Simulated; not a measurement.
# GePH (singlet): one geometry, many settings

Aim: run GePH (singlet) at one geometry under a spread of methods and options, and see what each costs and gives.

Program: an electronic-structure code, Gaussian basis. Level of theory: the settings change from run to run. These are calculated values, not measurements.

15 further runs of the same task are left out: 9 that didn't finish, 6 set aside as unsound or not needed.

## (1) The system

The geometry is a PBE0/def2-TZVP stationary point (not a proven minimum). No spin-orbit coupling is included. The filled d shell of Ge may be among the frozen orbitals whatever the setting's name suggests; the logs give the count.

3 atoms, charge 0, spin multiplicity 1.

Atoms are counted from 1 here; the program's logs count them from 0.

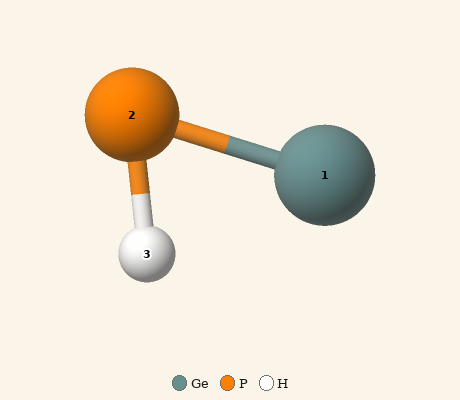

The geometry (germanium teal, phosphorus orange, hydrogen white); atoms are numbered from 1 in the order of the file.

## (2) MP2 on RHF/6-31G*

Input file in.yaml:

```yaml
crystal:
  periodic: [false, false, false]
  atoms:
    - {symbol: Ge, position_ang: [0.000000, 0.003202, 0.644587]}
    - {symbol: P, position_ang: [0.000000, -0.050258, -1.481526]}
    - {symbol: H, position_ang: [0.000000, 1.313640, -0.927004]}
basis:
  gaussian: {orbitals: "6-31G*"}
magnetization: {spin_polarized: false}
hamiltonian: {pseudopotentials: {relativity: scalar}}
correlation: {method: mp2, electrons: outside_noble_gas}
accuracy: high
```

On the command line:

```
$ dft run in.yaml --threads 1 --pin off --events-out ev --progress --plain --max-ram 2393MiB
```

The program printed:

```text
Functional definition: HF
  name "HF"
  cite "Fock, Z. Phys. 61, 126 (1930) doi:10.1007/BF01340294"
  parent pbe
  exchange = exact_x
  correlation = 0
961 factors; integrals over basis functions are off by at most 4.8e-9 eV
mean field evaluation 1: about -66244.5932 eV, gradient 1.5e1 eV
mean field evaluation 2: about -66244.6179 eV, gradient 1.5e1 eV
mean field evaluation 4: about -66245.5520 eV, gradient 2.2e0 eV
mean field evaluation 8: about -66245.5756 eV, gradient 1.4e-3 eV
mean field -66245.57556026 eV, -2434.4799989758 hartree, gradient 1.5e-8 eV, S^2 0.000000; 0 other end points of the search recorded, 0 dependent functions left out; unrestricted orbitals would lower it
mean field evaluation 16: about -66245.5455 eV, gradient 6.1e0 eV
19 core orbitals not correlated: weight in the atoms' cores, before any rotation towards them, 1.000 or more for the frozen orbitals, at most 0.000 for the correlated occupied ones
reference -66245.57556026 eV, -2434.4799989758 hartree; 5, 5 occupied and 32, 32 virtual orbitals, 961 factors
second order -4.90616332 eV of doubles, -0.00000000 eV of singles
Total energy: -66250.48172358 eV, -2434.6602971524 hartree
Relativity: scalar
```

Wall time 1.2 s (1 thread of Arm Neoverse V2, shared host).

## (3) MP2 on RHF/cc-pVDZ

in.yaml, as its differences from that of step 2:

```diff
@@ -7,6 +7,6 @@
 basis:
-  gaussian: {orbitals: "6-31G*"}
+  gaussian: {orbitals: cc-pVDZ, fitting: {mean_field: def2-universal-jkfit}}
 magnetization: {spin_polarized: false}
-hamiltonian: {pseudopotentials: {relativity: scalar}}
 correlation: {method: mp2, electrons: outside_noble_gas}
-accuracy: high
+scf: {lower_state_search: full}
+output: {forces: true}
```

Same command.

The program printed:

```text
Functional definition: HF
  name "HF"
  cite "Fock, Z. Phys. 61, 126 (1930) doi:10.1007/BF01340294"
  parent pbe
  exchange = exact_x
  correlation = 0
412 factors; integrals over basis functions are off by at most 3.5e-1 eV
mean field evaluation 1: about -65758.7063 eV, gradient 1.4e1 eV
mean field evaluation 2: about -65759.3200 eV, gradient 8.9e0 eV
mean field evaluation 4: about -65759.6400 eV, gradient 3.8e-1 eV
mean field evaluation 8: about -65759.6424 eV, gradient 2.8e-6 eV
mean field -65759.64235812 eV, -2416.6222831744 hartree, gradient 2.8e-6 eV, S^2 0.000000; 0 other end points of the search recorded, 0 dependent functions left out; unrestricted orbitals would lower it
19 core orbitals not correlated: weight in the atoms' cores, before any rotation towards them, 0.999 or more for the frozen orbitals, at most 0.000 for the correlated occupied ones
reference -65759.64235812 eV, -2416.6222831744 hartree; 5, 5 occupied and 26, 26 virtual orbitals, 412 factors
second order -5.27223831 eV of doubles, -0.00000000 eV of singles
the calculation of the forces begins
Total energy: -65764.91459643 eV, -2416.8160343587 hartree
Atom 0 at     0.000000     0.003202     0.644587 Å, force     0.000000     0.072528     0.748027 eV/Å
Atom 1 at     0.000000    -0.050258    -1.481526 Å, force    -0.000000    -0.151425    -0.863844 eV/Å
Atom 2 at     0.000000     1.313640    -0.927004 Å, force     0.000000     0.078897     0.115817 eV/Å
Dipole moment:    -0.000000     0.008710     0.226164 e Å
```

It took 0.57 s on 1 thread of Arm Neoverse V2, shared host.

## (4) CCSD(T)/6-31G*

Input file in.yaml:

```yaml
crystal:
  periodic: [false, false, false]
  atoms:
    - {symbol: Ge, position_ang: [0.000000, 0.003202, 0.644587]}
    - {symbol: P, position_ang: [0.000000, -0.050258, -1.481526]}
    - {symbol: H, position_ang: [0.000000, 1.313640, -0.927004]}
basis:
  gaussian: {orbitals: "6-31G*", point_charges: [{charge: 1.00, position_ang: [3.130, 0.299, 0.036]}]}
magnetization: {spin_polarized: false}
hamiltonian: {xc: {name: PBE}, pseudopotentials: {relativity: none}}
correlation: {method: ccsd_t, electrons: outside_noble_gas}
scf: {omitted_lower_state_checks: [cluster_reference]}
```

Same command.

The program printed:

```text
Functional definition: PBE
  name "PBE"
  cite "Perdew, Burke & Ernzerhof, Phys. Rev. Lett. 77, 3865 (1996) doi:10.1103/PhysRevLett.77.3865"
  parent pbe
  parameter kappa = 0.804
  parameter beta = 0.06672455060314922
  exchange = pbe_x(kappa = kappa, mu = beta*pi^2/3)
  correlation = pbe_c(beta = beta)
these checks for a lower state are left out or cut short: cluster_reference
507 factors; integrals over basis functions are off by at most 9.3e-4 eV
mean field evaluation 1: about -65800.4598 eV, gradient 2.4e1 eV
mean field evaluation 2: about -65800.4541 eV, gradient 2.4e1 eV
mean field evaluation 4: about -65800.5947 eV, gradient 1.8e1 eV
mean field evaluation 8: about -65802.0891 eV, gradient 5.4e-2 eV
mean field evaluation 16: about -65802.0887 eV, gradient 1.3e-5 eV
mean field -65802.08867480 eV, -2418.1821565412 hartree, gradient 2.2e-6 eV, S^2 0.000000; 0 other end points of the search recorded, 0 dependent functions left out
19 core orbitals not correlated: weight in the atoms' cores, before any rotation towards them, 0.999 or more for the frozen orbitals, at most 0.000 for the correlated occupied ones
reference -65751.79653472 eV, -2416.3339544824 hartree; 5, 5 occupied and 32, 32 virtual orbitals, 507 factors
second order -5.28452280 eV of doubles, -0.26116131 eV of singles
cycle   1  -5.66984317 eV  change   -1.3e-1 eV  update   8.9e-2
cycle   2  -5.89417533 eV  change   -2.2e-1 eV  update   3.1e-2
cycle   3  -5.96502399 eV  change   -7.1e-2 eV  update   1.4e-2
cycle   4  -5.96690961 eV  change   -1.9e-3 eV  update   4.2e-3
cycle   5  -5.96807554 eV  change   -1.2e-3 eV  update   1.8e-3
cycle   6  -5.96784949 eV  change    2.3e-4 eV  update   5.5e-4
cycle   7  -5.96804128 eV  change   -1.9e-4 eV  update   2.2e-4
cycle   8  -5.96808015 eV  change   -3.9e-5 eV  update   8.6e-5
cycle   9  -5.96805074 eV  change    2.9e-5 eV  update   3.7e-5
cycle  10  -5.96805744 eV  change   -6.7e-6 eV  update   1.5e-5
cycle  11  -5.96806040 eV  change   -3.0e-6 eV  update   6.4e-6
perturbative correction -0.30520233 eV, -0.0112159788 hartree
Total energy: -65758.06979745 eV, -2416.5644926357 hartree
Checks for a lower state left out: cluster_reference
```

Run time: 1.5 s. Hardware: 1 thread of Arm Neoverse V2, shared host.

From the report: correlation -6.2733 eV; T1 0.017; largest double amplitude 0.10. The orbitals are Kohn-Sham ones, so correlation energy and T1 don't compare with those on Hartree-Fock orbitals.

## (5) CCSD(T) on RHF/cc-pVDZ

Input file in.yaml:

```yaml
crystal:
  periodic: [false, false, false]
  atoms:
    - {symbol: Ge, position_ang: [0.000000, 0.003202, 0.644587]}
    - {symbol: P, position_ang: [0.000000, -0.050258, -1.481526]}
    - {symbol: H, position_ang: [0.000000, 1.313640, -0.927004]}
basis:
  gaussian: {orbitals: cc-pVDZ}
magnetization: {spin_polarized: false}
correlation: {method: ccsd_t, electrons: outside_noble_gas}
scf: {lower_state_search: off}
```

The command is unchanged.

The program printed:

```text
Functional definition: HF
  name "HF"
  cite "Fock, Z. Phys. 61, 126 (1930) doi:10.1007/BF01340294"
  parent pbe
  exchange = exact_x
  correlation = 0
these checks for a lower state are left out or cut short: stability, starts, cluster_reference, orbital_swaps, neighbouring_geometries, increment
565 factors; integrals over basis functions are off by at most 1.2e-3 eV
mean field evaluation 1: about -65758.7025 eV, gradient 1.4e1 eV
mean field evaluation 2: about -65758.7075 eV, gradient 1.4e1 eV
mean field evaluation 4: about -65759.6222 eV, gradient 1.5e0 eV
mean field evaluation 8: about -65759.6446 eV, gradient 8.2e-4 eV
mean field -65759.64455858 eV, -2416.6223640398 hartree, gradient 1.7e-6 eV, S^2 0.000000; 0 other end points of the search recorded, 0 dependent functions left out
19 core orbitals not correlated: weight in the atoms' cores, before any rotation towards them, 0.999 or more for the frozen orbitals, at most 0.000 for the correlated occupied ones
reference -65759.64455858 eV, -2416.6223640398 hartree; 5, 5 occupied and 26, 26 virtual orbitals, 565 factors
second order -5.27447557 eV of doubles, -0.00000000 eV of singles
cycle   1  -5.71493885 eV  change   -4.4e-1 eV  update   8.4e-2
cycle   2  -5.95525697 eV  change   -2.4e-1 eV  update   3.0e-2
cycle   3  -6.00667156 eV  change   -5.1e-2 eV  update   1.5e-2
cycle   4  -6.00537870 eV  change    1.3e-3 eV  update   4.9e-3
cycle   5  -6.00561898 eV  change   -2.4e-4 eV  update   2.1e-3
cycle   6  -6.00536393 eV  change    2.6e-4 eV  update   7.6e-4
cycle   7  -6.00551992 eV  change   -1.6e-4 eV  update   2.8e-4
cycle   8  -6.00556573 eV  change   -4.6e-5 eV  update   1.1e-4
cycle   9  -6.00553497 eV  change    3.1e-5 eV  update   5.7e-5
cycle  10  -6.00554043 eV  change   -5.5e-6 eV  update   2.4e-5
cycle  11  -6.00554645 eV  change   -6.0e-6 eV  update   9.7e-6
perturbative correction -0.29036627 eV, -0.0106707636 hartree
Total energy: -65765.94047130 eV, -2416.8537345646 hartree
Checks for a lower state left out: stability, starts, cluster_reference, orbital_swaps, neighbouring_geometries, increment
```

Wall time 0.6 s (1 thread of Arm Neoverse V2, shared host).

From the report: correlation -6.2959 eV; T1 0.020; largest double amplitude 0.13.

## (6) BCCD(T) on UHF/cc-pVDZ

in.yaml, as its differences from that of step 5:

```diff
@@ -8,4 +8,3 @@
   gaussian: {orbitals: cc-pVDZ}
-magnetization: {spin_polarized: false}
-correlation: {method: ccsd_t, electrons: outside_noble_gas}
-scf: {lower_state_search: off}
+magnetization: {spin_polarized: true, initial_magnetization: 0}
+correlation: {method: bccd_t, electrons: valence, diis_vectors: 2}
```

Same command.

The program printed:

```text
Functional definition: HF
  name "HF"
  cite "Fock, Z. Phys. 61, 126 (1930) doi:10.1007/BF01340294"
  parent pbe
  exchange = exact_x
  correlation = 0
565 factors; integrals over basis functions are off by at most 1.2e-3 eV
mean field evaluation 1: about -65758.7025 eV, gradient 9.7e0 eV
mean field evaluation 2: about -65758.7075 eV, gradient 9.7e0 eV
mean field evaluation 4: about -65759.6222 eV, gradient 1.1e0 eV
mean field evaluation 8: about -65759.6446 eV, gradient 3.4e-3 eV
mean field evaluation 16: about -65759.6796 eV, gradient 1.6e-3 eV
mean field evaluation 32: about -65759.6446 eV, gradient 2.6e-4 eV
mean field evaluation 64: about -65759.6347 eV, gradient 7.0e-1 eV
mean field evaluation 96: about -65757.1516 eV, gradient 6.9e0 eV
mean field evaluation 128: about -65757.8784 eV, gradient 1.1e-1 eV
mean field evaluation 160: about -65756.1232 eV, gradient 3.4e0 eV
mean field evaluation 192: about -65756.0358 eV, gradient 8.2e-1 eV
mean field evaluation 224: about -65757.4236 eV, gradient 1.1e-2 eV
mean field evaluation 256: about -65756.9640 eV, gradient 7.8e-2 eV
mean field evaluation 288: about -65756.0226 eV, gradient 4.7e-4 eV
mean field evaluation 320: about -65755.3613 eV, gradient 6.9e-3 eV
mean field evaluation 352: about -65757.4218 eV, gradient 9.6e-2 eV
mean field evaluation 384: about -65759.6390 eV, gradient 3.1e-2 eV
mean field evaluation 416: about -65757.4236 eV, gradient 1.2e-3 eV
mean field evaluation 448: about -65756.0226 eV, gradient 5.7e-3 eV
mean field evaluation 480: about -65759.6450 eV, gradient 3.1e-2 eV
mean field evaluation 512: about -65757.8769 eV, gradient 1.5e-1 eV
mean field evaluation 544: about -65757.8761 eV, gradient 2.1e-1 eV
mean field evaluation 576: about -65757.4236 eV, gradient 1.5e-3 eV
mean field evaluation 608: about -65756.9629 eV, gradient 2.5e-1 eV
mean field evaluation 640: about -65756.0226 eV, gradient 1.4e-3 eV
mean field -65759.67955461 eV, -2416.6236501202 hartree, gradient 2.1e-6 eV, S^2 0.265408; 13 other end points of the search recorded, 0 dependent functions left out
determinant -65759.67955461 eV, -2416.6236501202 hartree, with singles and doubles -65766.09775169 eV, -2416.8595145124 hartree
determinant -65757.87878003 eV, -2416.5574728751 hartree, with singles and doubles -65763.56869210 eV, -2416.7665732867 hartree
determinant -65757.42359755 eV, -2416.5407452272 hartree, with singles and doubles -65763.43449113 eV, -2416.7616414922 hartree
determinant -65756.96438169 eV, -2416.5238693558 hartree, with singles and doubles -65762.85196803 eV, -2416.7402341632 hartree
14 core orbitals not correlated: weight in the atoms' cores, before any rotation towards them, 1.000 or more for the frozen orbitals, at most 0.000 for the correlated occupied ones
reference -65759.67955461 eV, -2416.6236501202 hartree; 10, 10 occupied and 26, 26 virtual orbitals, 565 factors
second order -5.44220105 eV of doubles, -0.00000000 eV of singles
cycle   1  -6.41299900 eV  change    5.2e-3 eV  update   3.4e-2
cycle   2  -6.43007919 eV  change   -1.7e-2 eV  update   1.6e-2
cycle   3  -6.41836369 eV  change    1.2e-2 eV  update   1.2e-2
cycle   4  -6.41513995 eV  change    3.2e-3 eV  update   8.5e-3
cycle   5  -6.41588102 eV  change   -7.4e-4 eV  update   4.5e-3
cycle   6  -6.41480809 eV  change    1.1e-3 eV  update   2.2e-3
cycle   7  -6.41507000 eV  change   -2.6e-4 eV  update   9.8e-4
cycle   8  -6.41530826 eV  change   -2.4e-4 eV  update   5.2e-4
cycle   9  -6.41555187 eV  change   -2.4e-4 eV  update   3.4e-4
cycle  10  -6.41568481 eV  change   -1.3e-4 eV  update   2.3e-4
cycle  11  -6.41577175 eV  change   -8.7e-5 eV  update   1.9e-4
cycle  12  -6.41584370 eV  change   -7.2e-5 eV  update   1.4e-4
cycle  13  -6.41587602 eV  change   -3.2e-5 eV  update   1.1e-4
cycle  14  -6.41590489 eV  change   -2.9e-5 eV  update   7.8e-5
cycle  15  -6.41591399 eV  change   -9.1e-6 eV  update   5.4e-5
cycle  16  -6.41592028 eV  change   -6.3e-6 eV  update   3.4e-5
cycle  17  -6.41591584 eV  change    4.4e-6 eV  update   2.1e-5
perturbative correction -0.34008274 eV, -0.0124978101 hartree
Total energy: -65766.43555319 eV, -2416.8719284886 hartree
```

Run time: 12 s. Hardware: 1 thread of Arm Neoverse V2, shared host.

From the report: ⟨S²⟩ of the determinant 0.265 (pure singlet: 0.00); correlation -6.7560 eV; largest double amplitude 0.13.

## (7) BCCD(T) on RHF/cc-pVDZ

in.yaml, as its differences from that of step 6:

```diff
@@ -8,3 +8,4 @@
   gaussian: {orbitals: cc-pVDZ}
-magnetization: {spin_polarized: true, initial_magnetization: 0}
-correlation: {method: bccd_t, electrons: valence, diis_vectors: 2}
+magnetization: {spin_polarized: false}
+correlation: {method: bccd_t, electrons: all}
+output: {forces: true}
```

Launched as before.

The program printed:

```text
Functional definition: HF
  name "HF"
  cite "Fock, Z. Phys. 61, 126 (1930) doi:10.1007/BF01340294"
  parent pbe
  exchange = exact_x
  correlation = 0
565 factors; integrals over basis functions are off by at most 1.2e-3 eV
mean field evaluation 1: about -65758.7025 eV, gradient 1.4e1 eV
mean field evaluation 2: about -65758.7075 eV, gradient 1.4e1 eV
mean field evaluation 4: about -65759.6222 eV, gradient 1.5e0 eV
mean field evaluation 8: about -65759.6446 eV, gradient 8.2e-4 eV
mean field evaluation 16: about -65759.6385 eV, gradient 1.7e-1 eV
mean field -65759.64455858 eV, -2416.6223640398 hartree, gradient 1.7e-6 eV, S^2 0.000000; 0 other end points of the search recorded, 0 dependent functions left out; unrestricted orbitals would lower it
reference -65759.64455858 eV, -2416.6223640398 hartree; 24, 24 occupied and 26, 26 virtual orbitals, 565 factors
second order -6.19823460 eV of doubles, -0.00000000 eV of singles
cycle   1  -6.55905756 eV  change   -3.6e-1 eV  update   8.7e-2
cycle   2  -6.80244264 eV  change   -2.4e-1 eV  update   3.0e-2
cycle   3  -6.85213803 eV  change   -5.0e-2 eV  update   1.7e-2
cycle   4  -6.84779226 eV  change    4.3e-3 eV  update   5.7e-3
cycle   5  -6.84688640 eV  change    9.1e-4 eV  update   2.9e-3
cycle   6  -6.84668346 eV  change    2.0e-4 eV  update   1.0e-3
cycle   7  -6.84658568 eV  change    9.8e-5 eV  update   4.2e-4
cycle   8  -6.84672409 eV  change   -1.4e-4 eV  update   1.7e-4
cycle   9  -6.84672591 eV  change   -1.8e-6 eV  update   7.1e-5
cycle  10  -6.84670767 eV  change    1.8e-5 eV  update   3.5e-5
cycle  11  -6.84671538 eV  change   -7.7e-6 eV  update   1.4e-5
cycle  12  -6.84671139 eV  change    4.0e-6 eV  update   6.4e-6
cycle  13  -6.84671514 eV  change   -3.8e-6 eV  update   2.6e-6
perturbative correction -0.36421717 eV, -0.0133847342 hartree
the calculation of the forces begins
Total energy: -65766.85549089 eV, -2416.8873609146 hartree
Atom 0 at     0.000000     0.003202     0.644587 Å, force    -0.000000     0.028093     0.805108 eV/Å
Atom 1 at     0.000000    -0.050258    -1.481526 Å, force     0.000000    -0.197073    -0.886042 eV/Å
Atom 2 at     0.000000     1.313640    -0.927004 Å, force    -0.000000     0.168980     0.080935 eV/Å
Dipole moment:    -0.000000    -0.000266     0.207466 e Å
```

Wall time 17 s (1 thread of Arm Neoverse V2, shared host); peak memory 0.35 GiB.

From the report: correlation -7.2109 eV; largest double amplitude 0.13.

## (8) All runs side by side

| level | correlated | functions | energy (eV) | time |
| --- | --- | --- | --- | --- |
| MP2 on RHF/6-31G* (relativity set) | outside noble gas | 56 | -66250.4817 | 1.2 s |
| MP2 on RHF/cc-pVDZ | outside noble gas | 50 | -65764.9146 | 0.57 s |
| CCSD(T)/6-31G* (beside a point charge, on PBE orbitals) | outside noble gas | 56 | -65758.0698 | 1.5 s |
| CCSD(T) on RHF/cc-pVDZ | outside noble gas | 50 | -65765.9405 | 0.6 s |
| BCCD(T) on UHF/cc-pVDZ | valence | 50 | -65766.4356 | 12 s |
| BCCD(T) on RHF/cc-pVDZ | all | 50 | -65766.8555 | 17 s |

## (9) Outcome

```
quantity                         value
    runs                             6
quickest    MP2 on RHF/cc-pVDZ, 0.57 s
 slowest  BCCD(T) on RHF/cc-pVDZ, 17 s
```

**Reading.** Total energies in different bases, with other cores or another treatment of relativity can't be set against each other. BCCD(T) on RHF/cc-pVDZ took 29 times as long as MP2 on RHF/cc-pVDZ; the jobs differ in more than the method.
